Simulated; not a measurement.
# Atoms in YVO₃

YVO₃, orthorhombic, space group Pnma (No. 62), a = 5.578 Å, b = 7.527 Å and c = 5.199 Å. Cell and atoms were relaxed with PBEsol.

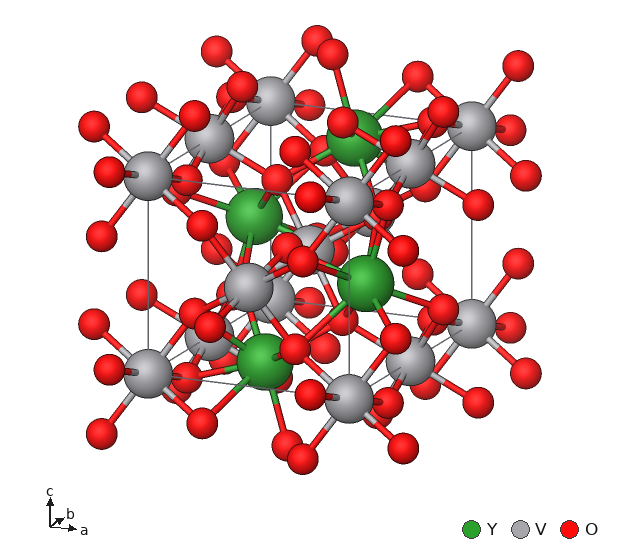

The frame is the conventional cell. Atoms beyond the cell are drawn where they complete the neighbours of those inside.

Each Y has eight O neighbours, 2.22–2.64 Å away. Each V has six O neighbours, 1.98–2.00 Å away, at the corners of an octahedron. The VO₆ octahedra share corners with one another. The bonds link all atoms into one three-dimensional net.

The conventional cell holds 4 formula units in 218.3 Å³, which makes a density of 5.72 g/cm³.

Cost of the run (cell relaxation, PBEsol, spin-polarised, YVO3, 20 atoms, k-mesh 4×5×5, cutoff 420 eV): 4.6 min of wall time on 4 threads of Arm Neoverse V2, shared host.
